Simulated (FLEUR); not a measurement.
# Magnetic state of HoClO from several starts, part 2 of 3

Does HoClO prefer parallel or opposed moments?

FLEUR MaX-R8.1; PBE with U = 6 eV on Ho f; all-electron FLAPW, Dirac cores, scalar-relativistic bands.

So far. Step 2 (Order 1, typed as ferro ++): After 24 cycles the largest moment stands at 4.00 μB.

## 3. Run 2 (antiferro +-)

Another pattern of signs weighs the neighbour shells otherwise.

The input, inp.xml:

```
<?xml version="1.0" encoding="UTF-8" standalone="no"?>
<fleurInput fleurInputVersion="0.39">
   <comment>
      HoClO
   </comment>
   <calculationSetup>
      <cutoffs Kmax="4.03" Gmax="12.1" GmaxXC="12.1" numbands="0"/>
      <scfLoop itmax="130" minDistance="0.0001" maxIterBroyd="15" imix="Anderson" alpha="0.05" precondParam="0.0" spinf="2.0" sdNocoIR="T"/>
      <coreElectrons ctail="T" frcor="F" kcrel="0" coretail_lmax="0"/>
      <xcFunctional name="pbe" relativisticCorrections="F"/>
      <magnetism jspins="2"/>
      <soc l_soc="F" theta="0.0" phi="0.0" spav="F"/>
      <expertModes spex="0" secvar="F"/>
      <geometryOptimization l_f="F" forcealpha="1.0" forcemix="BFGS" epsdisp="0.00001" epsforce="0.00001"/>
      <ldaU l_linMix="F" mixParam="0.05" spinf="1.0"/>
   </calculationSetup>
   <cell>
      <bzIntegration valenceElectrons="68.0" mode="hist" fermiSmearingEnergy="0.00293995">
         <kPointListSelection listName="default-1"/>
         <xi:include xmlns:xi="http://www.w3.org/2001/XInclude" href="kpts.xml"> </xi:include>
      </bzIntegration>
      <xi:include xmlns:xi="http://www.w3.org/2001/XInclude" href="sym.xml"> </xi:include>
      <bulkLattice scale="1.0">
         <bravaisMatrix>
            <row-1>    7.3567038030677994     0.0000000000000000     0.0000000000000000</row-1>
            <row-2>    0.0000000000000000     7.3567038030677994     0.0000000000000000</row-2>
            <row-3>    0.0000000000000000     0.0000000000000000    12.4759718746092005</row-3>
         </bravaisMatrix>
      </bulkLattice>
   </cell>
   <atomSpecies>
      <species name="Holmium (H4.001" element="Ho" atomicNumber="67">
         <mtSphere radius="2.64" gridPoints="873" logIncrement="0.015"/>
         <atomicCutoffs lmax="10" lnonsphr="8"/>
         <electronConfig flipSpins="F">
            <coreConfig>(1s1/2) (2s1/2) (2p1/2) (2p3/2) (3s1/2) (3p1/2) (3p3/2) (4s1/2) (3d3/2) (3d5/2) (4p1/2) (4p3/2) (4d3/2) (4d5/2)</coreConfig>
            <valenceConfig>(5s1/2) (5p1/2) (5p3/2) (6s1/2) (4f5/2) (4f7/2)</valenceConfig>
            <stateOccupation state="(4f5/2)" spinUp="3.0" spinDown="1.7142857142857"/>
            <stateOccupation state="(4f7/2)" spinUp="4.0" spinDown="2.2857142857143"/>
         </electronConfig>
         <energyParameters s="6" p="6" d="5" f="4"/>
         <ldaU l="3" U="6.0" J="0.0" l_amf="F"/>
         <lo type="SCLO" l="0" n="5" eDeriv="0"/>
         <lo type="SCLO" l="1" n="5" eDeriv="0"/>
      </species>
      <species name="Holmium (H-4.001" element="Ho" atomicNumber="67">
         <mtSphere radius="2.64" gridPoints="873" logIncrement="0.015"/>
         <atomicCutoffs lmax="10" lnonsphr="8"/>
         <electronConfig flipSpins="F">
            <coreConfig>(1s1/2) (2s1/2) (2p1/2) (2p3/2) (3s1/2) (3p1/2) (3p3/2) (4s1/2) (3d3/2) (3d5/2) (4p1/2) (4p3/2) (4d3/2) (4d5/2)</coreConfig>
            <valenceConfig>(5s1/2) (5p1/2) (5p3/2) (6s1/2) (4f5/2) (4f7/2)</valenceConfig>
            <stateOccupation state="(4f5/2)" spinUp="1.7142857142857" spinDown="3.0"/>
            <stateOccupation state="(4f7/2)" spinUp="2.2857142857143" spinDown="4.0"/>
         </electronConfig>
         <energyParameters s="6" p="6" d="5" f="4"/>
         <ldaU l="3" U="6.0" J="0.0" l_amf="F"/>
         <lo type="SCLO" l="0" n="5" eDeriv="0"/>
         <lo type="SCLO" l="1" n="5" eDeriv="0"/>
      </species>
      <species name="Chlorine (Cl)" element="Cl" atomicNumber="17">
         <mtSphere radius="2.8" gridPoints="925" logIncrement="0.013"/>
         <atomicCutoffs lmax="10" lnonsphr="8"/>
         <electronConfig flipSpins="F">
            <coreConfig>(1s1/2) (2s1/2) (2p1/2) (2p3/2)</coreConfig>
            <valenceConfig>(3s1/2) (3p1/2) (3p3/2)</valenceConfig>
            <stateOccupation state="(3p1/2)" spinUp="0.833333" spinDown="0.833333"/>
            <stateOccupation state="(3p3/2)" spinUp="1.666667" spinDown="1.666667"/>
         </electronConfig>
         <energyParameters s="3" p="3" d="3" f="4"/>
      </species>
      <species name="Oxygen (O)" element="O" atomicNumber="8">
         <mtSphere radius="1.49" gridPoints="493" logIncrement="0.021"/>
         <atomicCutoffs lmax="6" lnonsphr="4"/>
         <electronConfig flipSpins="F">
            <coreConfig>(1s1/2)</coreConfig>
            <valenceConfig>(2s1/2) (2p1/2) (2p3/2)</valenceConfig>
            <stateOccupation state="(2p1/2)" spinUp="0.666667" spinDown="0.666667"/>
            <stateOccupation state="(2p3/2)" spinUp="1.333333" spinDown="1.333333"/>
         </electronConfig>
         <energyParameters s="2" p="2" d="3" f="4"/>
      </species>
   </atomSpecies>
   <atomGroups>
      <atomGroup species="Holmium (H4.001">
         <relPos label="                   1">.0000000000 1.000/2.000 .1700000000</relPos>
         <force calculate="T" relaxXYZ="TTT"/>
      </atomGroup>
      <atomGroup species="Holmium (H-4.001">
         <relPos label="                   2">1.000/2.000 .0000000000 -.1700000000</relPos>
         <force calculate="T" relaxXYZ="TTT"/>
      </atomGroup>
      <atomGroup species="Chlorine (Cl)">
         <relPos label="                   3">.0000000000 1.000/2.000 -.3700000000</relPos>
         <force calculate="T" relaxXYZ="TTT"/>
      </atomGroup>
      <atomGroup species="Chlorine (Cl)">
         <relPos label="                   4">1.000/2.000 .0000000000 .3700000000</relPos>
         <force calculate="T" relaxXYZ="TTT"/>
      </atomGroup>
      <atomGroup species="Oxygen (O)">
         <relPos label="                   5">.0000000000 .0000000000 .0000000000</relPos>
         <relPos label="                   6">1.000/2.000 1.000/2.000 .0000000000</relPos>
         <force calculate="T" relaxXYZ="TTT"/>
      </atomGroup>
   </atomGroups>
   <output dos="F" band="F" slice="F">
      <bandDOS minEnergy="-.5*Htr" maxEnergy="0.5*Htr" sigma="0.015" storeEVData="T"/>
      <plotting iplot="0" polar="F">
         <plot TwoD="T" vec1="  1.0  0.0  0.0" vec2="  0.0  1.0  0.0" vec3="  0.0  0.0  1.0" zero="  0.0  0.0  0.0" file="plot"/>
      </plotting>
      <moessbauerParams electricFieldGradient="F" isomerShift="F" coreHyperfine="F" valenceHyperfine="F"/>
   </output>
</fleurInput>
```

The input, crystal.txt:

```
HoClO
&input film=F cartesian=F /
3.89300000000  0.00000000000  0.00000000000
0.00000000000  3.89300000000  0.00000000000
0.00000000000  0.00000000000  6.60200000000
1.8897261246
1.0 1.0 1.0

6
67 0.00000000000  0.50000000000  0.17000000000 : 4.001
67 0.50000000000  0.00000000000  0.83000000000 : -4.001
17 0.00000000000  0.50000000000  0.63000000000
17 0.50000000000  0.00000000000  0.37000000000
8 0.00000000000  0.00000000000  0.00000000000
8 0.50000000000  0.50000000000  0.00000000000

&kpt div1=6 div2=6 div3=6 gamma=T /
```

Started as:

```bash
$ OMP_NUM_THREADS=1 inpgen -f crystal.txt > inpgen.log  # inp.xml is then edited as shown
$ OMP_NUM_THREADS=1 mpirun -n 4 fleur_MPI > fleur.log
```

What it wrote:

```text
[banner, memory and clock lines left out]
Welcome to FLEUR        (www.flapw.de)
      MaX-Release 8.1          (www.max-centre.eu)

 ========== k-point set info ==========
 Selected k-point list: default-1
 k-point list type: mesh
 6 x 6 x 6
 Number of k points: 40

 ------------Calculation Setup---------------------------
 Number of PE/node        :            4
 Number of OMP-threads    :            1
 k-points in parallel     :            4
 pe's per k-point         :            1
 No of k-point loops      :           10
 Eigenvalue solver        :       lapack
 Number of basis functions:          796
 Approximate size of matrices (H+S) per k-point:         0.019 GB
 Iteration:     1   Distance:      53.04000021 me/bohr^3
 Iteration:     2   Distance:      47.88367095 me/bohr^3
 Iteration:     3   Distance:      36.72695911 me/bohr^3
 Iteration:     4   Distance:      24.84504876 me/bohr^3
 Iteration:     5   Distance:       8.45855358 me/bohr^3
 Iteration:     6   Distance:       4.04745925 me/bohr^3
 Iteration:     7   Distance:       2.84832843 me/bohr^3
 Iteration:     8   Distance:       0.91721943 me/bohr^3
 Iteration:     9   Distance:       0.34021183 me/bohr^3
 Iteration:    10   Distance:       0.26157258 me/bohr^3
 Iteration:    11   Distance:       0.17819084 me/bohr^3
 Iteration:    12   Distance:       0.05273444 me/bohr^3
 Iteration:    13   Distance:       0.03655377 me/bohr^3
 Iteration:    14   Distance:       0.02864470 me/bohr^3
 Iteration:    15   Distance:       0.01073095 me/bohr^3
 Iteration:    16   Distance:       0.00963334 me/bohr^3
 Iteration:    17   Distance:       0.00563705 me/bohr^3
 Iteration:    18   Distance:       0.00175061 me/bohr^3
 Iteration:    19   Distance:       0.00061222 me/bohr^3
 Iteration:    20   Distance:       0.00043713 me/bohr^3
 Iteration:    21   Distance:       0.00037413 me/bohr^3
 Iteration:    22   Distance:       0.00022701 me/bohr^3
 Iteration:    23   Distance:       0.00014963 me/bohr^3
 Iteration:    24   Distance:       0.00007655 me/bohr^3

 ********************************************************************
 Run finished successfully
 Stop message:
   all done
 ********************************************************************

--- out.xml (last complete iteration) ---
<iteration numberForCurrentRun="   24" overallNumber="   24">
         [... left out ...]
         <bandgap value="3.8378419940" units="eV"/>
         <sumValenceSingleParticleEnergies value="-7.8254677067" units="Htr"/>
         <FermiEnergy value="0.2634757044" units="Htr"/>
         <valenceDensity>
            <mtCharges spin="1">
               <mtCharge atomType="1" total="11.4500863" s="1.0676024" p="2.9924577" d="0.3583413" f="7.0124390"/>
               <mtCharge atomType="2" total="7.4545067" s="1.0638746" p="2.9810486" d="0.3343129" f="3.0559008"/>
               <mtCharge atomType="3" total="3.4929067" s="0.9606601" p="2.4959684" d="0.0276119" f="0.0060976"/>
               <mtCharge atomType="4" total="3.4928147" s="0.9607548" p="2.4954720" d="0.0278524" f="0.0061219"/>
               <mtCharge atomType="5" total="2.4299503" s="0.7420405" p="1.6847830" d="0.0026421" f="0.0004038"/>
            </mtCharges>
            <mtCharges spin="2">
               <mtCharge atomType="1" total="7.4545067" s="1.0638746" p="2.9810486" d="0.3343129" f="3.0559008"/>
               <mtCharge atomType="2" total="11.4500863" s="1.0676024" p="2.9924577" d="0.3583413" f="7.0124390"/>
               <mtCharge atomType="3" total="3.4928147" s="0.9607548" p="2.4954720" d="0.0278524" f="0.0061219"/>
               <mtCharge atomType="4" total="3.4929067" s="0.9606601" p="2.4959684" d="0.0276119" f="0.0060976"/>
               <mtCharge atomType="5" total="2.4299503" s="0.7420405" p="1.6847830" d="0.0026421" f="0.0004038"/>
            </mtCharges>
            <spinDependentCharge spin="1" total="34.0000000" interstitial="3.2497849" mtSpheres="30.7502151"/>
            <spinDependentCharge spin="2" total="34.0000000" interstitial="3.2497849" mtSpheres="30.7502151"/>
            <totalCharge value="68.0000000000"/>
         </valenceDensity>
         [... left out ...]
         <magneticMomentsInMTSpheres units="muBohr">
            <globalMagMoment atomType="1" vec="0.00000   0.00000   3.99558"/>
            <localMagMoment atomType="1" vec="0.00000   0.00000   3.99558"/>
            <globalMagMoment atomType="2" vec="0.00000   0.00000  -3.99558"/>
            <localMagMoment atomType="2" vec="0.00000   0.00000  -3.99558"/>
            <globalMagMoment atomType="3" vec="0.00000   0.00000   0.00009"/>
            <localMagMoment atomType="3" vec="0.00000   0.00000   0.00009"/>
            <globalMagMoment atomType="4" vec="0.00000   0.00000  -0.00009"/>
            <localMagMoment atomType="4" vec="0.00000   0.00000  -0.00009"/>
            <globalMagMoment atomType="5" vec="0.00000   0.00000   0.00000"/>
            <localMagMoment atomType="5" vec="0.00000   0.00000   0.00000"/>
         </magneticMomentsInMTSpheres>
         [... left out ...]
         <totalEnergy value="   -26331.1000788612" units="Htr">
            <sumOfEigenvalues value="   -16088.5486484519">
               <coreElectrons value="-16080.7231807453"/>
               <valenceElectrons value="-7.8254677067"/>
            </sumOfEigenvalues>
            <densityCoulombPotentialIntegral value="-44152.8939318244"/>
            <densityEffectivePotentialIntegral value="-44958.9474047667"/>
            <chargeDenXCDenIntegral value="-617.3912498572"/>
            <FockExchangeEnergyValence value="0.0000000000"/>
            <FockExchangeEnergyCore value="0.0000000000"/>
         [... left out ...]
            <dftUCorrection value="-2.2118196712"/>
            <tkbTimesEntropy value="0.0000000000"/>
            <freeEnergy value="-26331.1000788612"/>
            <extrapolationTo0K value="-26331.1000788612"/>
         </totalEnergy>
         [... left out ...]
         <ldaUDensityMatrixConvergence>
            <distance spin="1" distance="0.000008"/>
            <distance spin="2" distance="0.000008"/>
         </ldaUDensityMatrixConvergence>
         <densityConvergence units="me/bohr^3">
            <chargeDensity spin="1" distance="0.0000432216"/>
            <chargeDensity spin="2" distance="0.0000432217"/>
            <overallChargeDensity distance="0.0000765514"/>
            <spinDensity distance="0.0000401538"/>
         </densityConvergence>
      </iteration>
```

Wall time 3.1 min (4 MPI ranks of Intel Xeon 6975P-C (Granite Rapids), shared host); peak memory 0.56 GiB; 12 min of CPU time.

Spin moment in the muffin-tin sphere by atom:

| atom | spin moment in the muffin-tin sphere (μB) |
| --- | --- |
| Ho1 | 4.00 |
| Ho2 | -4.00 |
| Cl3 | 0.00 |
| Cl4 | 0.00 |
| O5 | 0.00 |
| O6 | 0.00 |

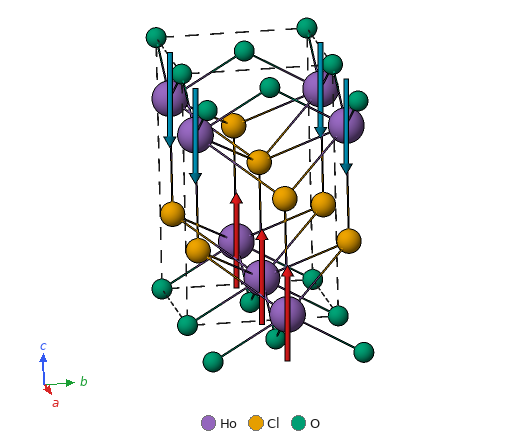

Spin moment in the muffin-tin sphere as arrows, the longest 4.00 μB. Up and down stand for the sign. Arrows give size and sign along the axis of quantisation, drawn up and down the page. The two directions have two colours. 2×1×1 cells are drawn. Some periodic images of atoms are drawn too.

Read from the output:

```
free energy                                                       : -716505.7345 eV
program's band gap on this mesh (in a metal only a level spacing) : 3.838 eV
magnetization                                                     : 0 μB
final state                                                       : antiferromagnetic
```

It lies 0.293 meV a seeded atom under the first start, and its largest moment is 4.00 μB against 4.00 μB.

(Part 2 of 3 ends here.)

[Logs and program files are shortened in this print: banners, set-up blocks, solver, clock and traceback lines can be left out without a mark of their own.]

[Logs are printed without paths, hosts, clocks, repeated set-up lines and the standing remarks that a program may print on its own settings, such as how far it seeks lower states.]

[Hosts, paths, dates, database ids (printed as entryN), source tags and the programs' standing remarks are cut or masked in the printed files.]

[Where a cell is said to come from a database of computed structures, the database is the Materials Project.]
